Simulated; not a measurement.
# Sc3CoC4: one cell, many SCF starts, part 2 of 2

Is Sc3CoC4 magnetic at this level, in which order, and do all starts find it? Single-point runs from several starts follow. System: Sc$_{3}$CoC$_{4}$, its deposited structure (space group Immm); the cell holds 8 atoms. Source: COD entry 2300713; the sample's temperature and pressure aren't taken into account.

DFT r2SCAN, PAW, plane waves, scalar-relativistic. The steps go on from the part before.

**4. Spin on, no moments given (the program may seed its own), plain SCF**

input.yaml

```yaml
crystal:
  lattice:
    - [-1.6915, 2.185, 5.991]
    - [1.6915, -2.185, 5.991]
    - [1.6915, 2.185, -5.991]
  atoms:
    - { symbol: Sc, position: [0.0, 0.5, 0.5] }
    - { symbol: Sc, position: [0.68806, 0.68806, 0.0] }
    - { symbol: Sc, position: [0.31194, 0.31194, 0.0] }
    - { symbol: Co, position: [0.5, 0.0, 0.5] }
    - { symbol: C, position: [0.04137, 0.87507, 0.1663] }
    - { symbol: C, position: [0.70877, 0.87507, 0.8337] }
    - { symbol: C, position: [0.95863, 0.12493, 0.8337] }
    - { symbol: C, position: [0.29123, 0.12493, 0.1663] }
hamiltonian:
  xc: r2scan
  pseudopotentials: { kind: paw }
basis:
  ecutwfc: 500
kpoints:
  mp_grid: { grid: [3, 4, 5] }
scf:
  occupations: { method: fermi_dirac, width: 0.1 }
  lower_state_search: "off"
output:
  forces: true
  stress: true
  write_density: true
  write_potential: true
  elf: true
  volumetric_format: npy
magnetization:
  spin_polarized: true
```

On the command line:

```sh
> dft run input.yaml --threads 2 --pin off --max-ram 5120MiB --backend cpu --events-out ev --progress --plain --runs-dir out
```

Log (excerpt; [...] marks lines left out):

```text
[... 2 lines as in an earlier run ...]
band count auto-derived: 44 (N_el = 66.0; filled up to band 33; 41 by the electrons, moments and atoms)
[... 13 lines as in an earlier run ...]
Bands: 44, of which v1, the nominal top of the filled ones, is band 33 counted from 1 (32 counted from 0)
[... 12 lines as in an earlier run ...]
[...]
[... 2 lines as in an earlier run ...]
SCF iter   1: F=-12562.093447 eV  HF=-12564.490113 eV  |F-HF|=2.40e0  |Δ(HF+E_count)|=         —  Δρ=3.71e-2 (↑3.71e-2 ↓3.71e-2)  dr2=4.99e0  dr2_τ=2.41e-1  dr2_m=0.00e0  M=0.000 μB ∫|m|=0.000 μB  β_m=0.30  ethr=3.10e-3  ⟨swp⟩=5.1  Hψ=4711  notcnv=0  defer=14
[...]
[... 1 line as in an earlier run ...]
[...]
SCF iter  20: F=-12564.366497 eV  HF=-12564.366497 eV  |F-HF|=1.68e-8  |Δ(HF+E_count)|=   1.60e-9  Δρ=2.94e-6 (↑2.94e-6 ↓2.94e-6)  dr2=3.82e-8  dr2_τ=1.14e-10  dr2_m=0.00e0  M=0.000 μB ∫|m|=0.000 μB  ethr=1.52e-10  ⟨swp⟩=11.3  Hψ=8838  notcnv=0
[...]
this state was not tested for a lower state beside it, because too few of the mixer's solves of this state at the end of the SCF gave a reading for the test (the SCF was short, the solves that were read can be of a state that the SCF has left, the mixer's history had been emptied shortly [...]
SCF converged after 20 iterations
Magnetization: 0.0000 μB (33.0000 up, 33.0000 down)
Absolute magnetization: 0.0000 μB (∫|ρ↑−ρ↓|)
Spin contamination: 0.0000 ħ² per cell (⟨S²⟩ above its minimum at these occupations)
Per-site moments (μB) at R_I (Å): [(0.0, 0.9787690195837134), (0.0, 0.9717081383377715), (0.0, 0.9717081383377717), (0.0, 0.862045239403428), (0.0, 0.599553075), (0.0, 0.599553075), (0.0, 0.599553075), (0.0, 0.599553075)]
Free energy (F): -12564.366497 eV
[...]
E sigma→0 (E₀):  -12564.324340 eV
Entropy (-TS):   -0.084315 eV (-10.539 meV/atom)
Fermi energy:    13.540915 eV
[... 37 lines left out: energy terms, forces, stress, bands ...]
```

It took 37 s on 2 threads of Arm Neoverse V2, shared host; peak memory 0.77 GiB.

Nothing new: the 20 iterations lead to the state found in step 2 (non-magnetic).

**5. Usual moment scaled by 1.5, plain SCF**

input.yaml, as its differences from that of step 4:

```diff
@@ -9,3 +9,3 @@
     - { symbol: Sc, position: [0.31194, 0.31194, 0.0] }
-    - { symbol: Co, position: [0.5, 0.0, 0.5] }
+    - { symbol: Co, position: [0.5, 0.0, 0.5], spin: 4.5 }
     - { symbol: C, position: [0.04137, 0.87507, 0.1663] }
@@ -14,2 +14,4 @@
     - { symbol: C, position: [0.29123, 0.12493, 0.1663] }
+magnetization:
+  spin_polarized: true
 hamiltonian:
@@ -31,3 +33 @@
   volumetric_format: npy
-magnetization:
-  spin_polarized: true
```

On the command line:

```sh
> dft run input.yaml --threads 2 --pin off --max-ram 5120MiB --backend cpu --events-out ev --progress --plain --runs-dir out
```

Log (excerpt; [...] marks lines left out):

```text
[... 29 lines as in an earlier run ...]
Starting moments: Σ|m| = 4.5 μB on 1 of 8 sites
[... 2 lines as in an earlier run ...]
SCF iter   1: F=-12530.881711 eV  HF=-12564.791566 eV  |F-HF|=3.39e1  |Δ(HF+E_count)|=         —  Δρ=1.29e-1 (↑1.29e-1 ↓8.47e-2)  dr2=4.04e1  dr2_τ=6.69e-1  dr2_m=7.00e-1  M=3.437 μB ∫|m|=3.936 μB  β_m=0.30  ethr=3.10e-3  ⟨swp⟩=5.5  Hψ=9278  notcnv=0
[...]
[... 1 line as in an earlier run ...]
[...]
spin-set hold released at iteration 9 (site moments contracting): the magnetisation degrees of freedom join the quasi-Newton model from the next iteration; the mixer history was flushed
[...]
SCF iter  37: F=-12564.366497 eV  HF=-12564.366497 eV  |F-HF|=8.44e-9  |Δ(HF+E_count)|=   4.78e-9  Δρ=9.20e-7 (↑9.20e-7 ↓9.09e-7)  dr2=2.13e-9  dr2_τ=2.01e-11  dr2_m=4.50e-11  M=-0.000 μB ∫|m|=0.000 μB  ethr=1.72e-11  ⟨swp⟩=6.0  Hψ=14847  notcnv=0
WARN: the starting moments were not kept: the SCF closed with an absolute magnetisation of 1.1e-4 μB, where they sum to 4.5 μB in size (1 site). That is at most 0.1 of that sum. Measured as dr2_m measures the in/out step, that magnetisation stands 1.0e-8 eV from none, at or under the [...]
[... 1 line as in an earlier run ...]
SCF converged after 37 iterations
Magnetization: -0.0001 μB (33.0000 up, 33.0000 down)
Absolute magnetization: 0.0001 μB (∫|ρ↑−ρ↓|, with the PAW one-centre terms)
Spin contamination: 0.0000 ħ² per cell (⟨S²⟩ above its minimum at these occupations)
[...]
Free energy (F): -12564.366497 eV
[...]
E sigma→0 (E₀):  -12564.324340 eV
Entropy (-TS):   -0.084313 eV (-10.539 meV/atom)
Fermi energy:    13.540924 eV
[... 37 lines left out: energy terms, forces, stress, bands ...]
```

It took 81 s on 2 threads of Arm Neoverse V2, shared host; peak memory 0.79 GiB.

This is the state of step 2 again (non-magnetic), after 37 iterations.

**6. The runs side by side**

```tsv
step	iterations	state	moments of Co4 (μB)	total (μB)	gap (eV)	pressure (GPa)	above lowest (meV/atom)
2	34	1	0.00	0.00	none	-1.1	0.0
3	11	1	0.00	0.00	none	-1.1	0.0
4	20	1	0.00	0.00	none	-1.1	0.0
5	37	1	0.00	0.00	none	-1.1	0.0
```

States are numbered from the lowest. Starts by step: 2 usual moment, plain SCF; 3 no spin polarisation; 4 spin on, no moments given (the program may seed its own), plain SCF; 5 usual moment scaled by 1.5, plain SCF.

The 4 runs of this session took 3.5 min in all, from 14 s to 81 s each.

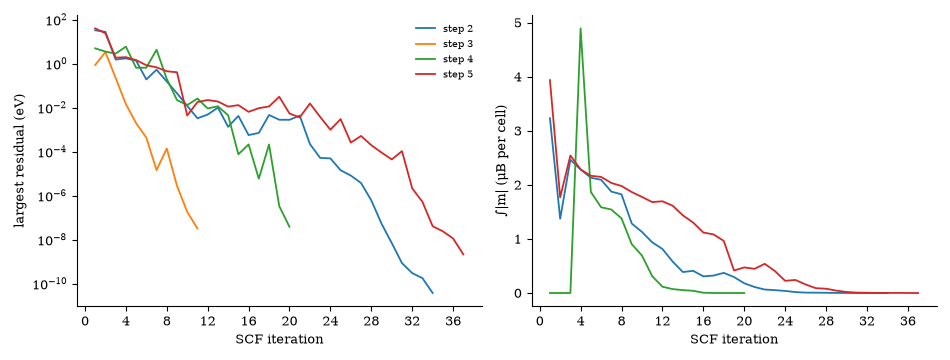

Residual and absolute moment along the iterations.

**7. Outcome**

This closing draws on all 2 parts.

| quantity | value |
| --- | --- |
| distinct states | 1 from 4 converged runs |
| lowest state | non-magnetic |
| total moment | 0.00 μB per cell |
| gap on the k-mesh | none |
| pressure | -1.1 GPa |
| largest force | 0.181 eV/Å |

**Reading.** Distinct end states: 1, from 4 converged runs. Spin polarisation gains nothing here: every starting moment dies out. These are lowest states among those tried, not proven ground states. The mesh has less symmetry than the lattice, which lowers the symmetry of the run.
